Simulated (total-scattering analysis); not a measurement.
# Isotope substitution in liquid (K₀.₅₅,Cs₀.₂₉,Li₀.₁₆)Cl

The sample is liquid (K₀.₅₅,Cs₀.₂₉,Li₀.₁₆)Cl at 1000 K, 800 atoms in a periodic box. The method: classical molecular dynamics, Lennard-Jones and Coulomb ion parameters for SPC/E (Joung and Cheatham, J. Phys. Chem. B 112, 9020 (2008)), full charges. The density is 1.87 g/cm³. All curves are averages over 8.4 ps. How it was made: 800 atoms placed at random at 2.06 g/cm³, melted at 1800 K for 8 ps, cooled at 100 K/ps. Whether it lies above its melting point isn't tested. F(Q) was worked out twice from the same atoms, with all Cl as ³⁵Cl and as ³⁷Cl.

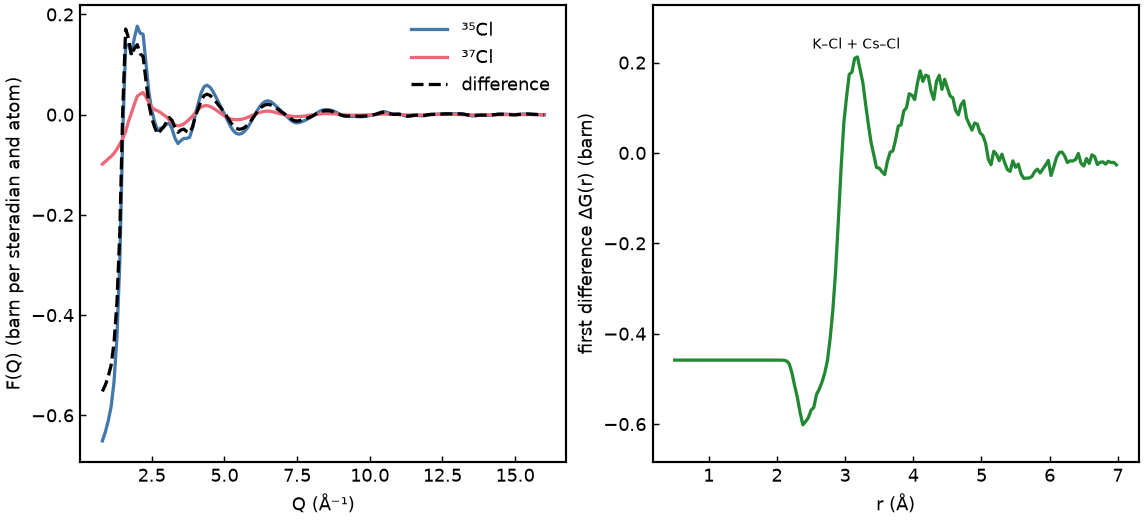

³⁵Cl scatters neutrons with a length of 11.70 fm, ³⁷Cl with 3.08 fm. All other atoms scatter as before, so in the difference of the two F(Q) every pair without Cl cancels. The right panel shows the same difference by distance, taken straight from the pair functions: a peak at 3.16 Å for K–Cl and Cs–Cl.

Unless a measurement is named, the values are calculated.

Run time: 61 s on 1 thread of AMD EPYC 9R45 (Zen 5), shared host (LAMMPS, dynamics of 29157 steps in all, Cs116K219Li65Cl400, 800 atoms).
